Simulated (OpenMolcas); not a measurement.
# TPSSh/cc-pVQZ (Cholesky decomposition) run of SO2 (sulfur dioxide)

What is the vertical ionisation energy of SO2 (sulfur dioxide) at TPSSh/cc-pVQZ (Cholesky decomposition)? 

The results are computed with OpenMolcas 26.06.

**Experimental background.**

NIST CCCBDB quotes, for the gas: vertical ionisation energy 12.5 eV; dipole moment 1.63 D.

The results are compared with them further down.

## Step 1: The system as given

SO2: 3 atoms, total charge 0, spin state singlet. SMILES: `O=S=O`. Geometry: relaxed at PBE0-D4/def2-TZVP.

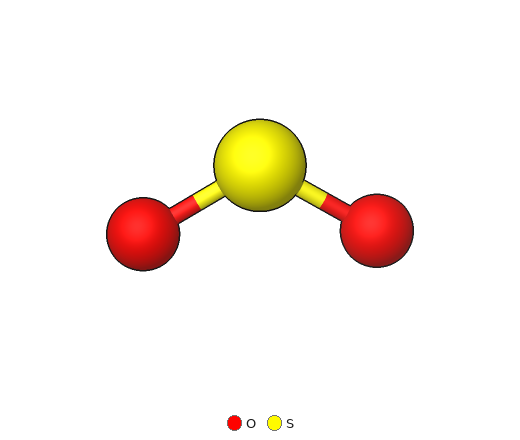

Viewed from a chosen angle; oxygen red, sulfur yellow.

## Step 2: A single-point energy at TPSSh/cc-pVQZ (Cholesky decomposition)

Input file job.inp:

```
* O2S Kohn-Sham DFT

&GATEWAY
 BasLib=$CurrDir
 Coord
 3
 angstrom
 O       -0.974420       0.645900      -0.459510
 S        0.269520       0.357380       0.186790
 O        0.704900      -1.003280       0.272720
 Basis=cc-pVQZ
 Group=NoSym

&SEWARD
 Low

&SCF
 KSDFT=HYB_MGGA_XC_TPSSH
 PrOrbitals=0
```

The basis set cc-pVQZ is read from a file made from the Basis Set Exchange's data (not shown).

Run with:

```console
$ export MOLCAS_MEM=1860
$ pymolcas job.inp > job.log
```

Standard output:

```text
--- Start Module: gateway ---
[...]
--- Stop Module: gateway /rc=_RC_ALL_IS_WELL_ ---
--- Start Module: seward ---
[...]
      Basis functions          169
--- Stop Module: seward /rc=_RC_ALL_IS_WELL_ ---
[...]
--- Start Module: scf ---
[...]
       Convergence after  13 Iterations
[...]
::    Total KS-DFT energy                            -548.7305611099
[...]
      Total spin, S                                     0.0000000000
[...]
      Total electronic charge=   32.000000
      Total            charge=   -0.000000
[...]
      Dipole Moment (debye):
      Origin of the operator (angstrom)=    0.0673    0.0893    0.0467
                   X=  8.8099E-01               Y=  1.1682E+00               Z=  6.1059E-01           Total=  1.5855E+00
      Quadrupole Moment (debye*angstrom):
[...]
--- Stop Module: scf /rc=_RC_ALL_IS_WELL_ ---
[...]
```

Run time: 25 s. Hardware: 1 thread of Arm Neoverse V1, shared host; peak memory 0.13 GiB.

## Step 3: The doublet cation, same level

Input file job.inp:

```
* O2S Kohn-Sham DFT
&gateway
baslib
$CurrDir
coord
3
angstrom
O       -0.974420       0.645900      -0.459510
S        0.269520       0.357380       0.186790
O        0.704900      -1.003280       0.272720
basis
cc-pVQZ
group
NoSym
&seward
low
&scf
uhf
charge
1
spin
2
ksdft
HYB_MGGA_XC_TPSSH
prorbitals
0
```

The basis set cc-pVQZ is read from a file made from the Basis Set Exchange's data (not shown).

Run with:

```console
$ export MOLCAS_MEM=1860
$ pymolcas job.inp > job.log
```

Standard output:

```text
--- Start Module: gateway ---
[...]
--- Stop Module: gateway /rc=_RC_ALL_IS_WELL_ ---
--- Start Module: seward ---
[...]
      Basis functions          169
--- Stop Module: seward /rc=_RC_ALL_IS_WELL_ ---
[...]
--- Start Module: scf ---
[...]
       Convergence after  15 Iterations
[...]
::    Total KS-DFT energy                            -548.2834291221
[...]
      Total spin, S                                     0.5043143212
[...]
      Total electronic charge=   31.000000
      Total            charge=    1.000000
[...]
      Dipole Moment (debye):
      Origin of the operator (angstrom)=    0.0673    0.0893    0.0467
                   X=  9.1237E-01               Y=  1.2098E+00               Z=  6.3232E-01           Total=  1.6419E+00
      Center of Charge (angstrom)
[...]
--- Stop Module: scf /rc=_RC_ALL_IS_WELL_ ---
[...]
```

Wall time 45 s (1 thread of Arm Neoverse V1, shared host); peak memory 0.13 GiB.

## Step 4: Summary of results

Level: TPSSh/cc-pVQZ (Cholesky decomposition).

| quantity | value |
| --- | --- |
| singlet SO2: total energy | -548.73056 Eh |
| singlet SO2: dipole moment | 1.59 D |
| singlet SO2: HOMO energy | -8.68 eV |
| singlet SO2: LUMO energy | -3.91 eV |
| singlet SO2: HOMO–LUMO gap | 4.77 eV |
| doublet cation: total energy | -548.28343 Eh |
| doublet cation: HOMO energy (highest over α and β) | -17.84 eV |
| doublet cation: LUMO energy (lowest over α and β) | -15.68 eV |
| doublet cation: ⟨S²⟩ | 0.759 |
| vertical ionisation energy (to the doublet cation) | 12.167 eV |

What this shows: This program's gradients are faulty for this kind of reference, so any forces in the log (doublet cation) can't be trusted; the energy can. The vertical ionisation energy comes to 12.17 eV (1174 kJ/mol). The negative HOMO energy of the first species, 8.68 eV, lies 3.49 eV below that difference. The measured vertical value is 12.50 eV (NIST CCCBDB): this level is 0.33 eV (2.7 %) too low. Mulliken charges (singlet SO2) run from -0.34 on O3 to +0.68 on S2; in a basis this large or diffuse they mean little. At TPSSh/cc-pVQZ: The measured dipole moment is 1.63 D (NIST CCCBDB); the computed value is 0.04 D (2.7 %) too low.
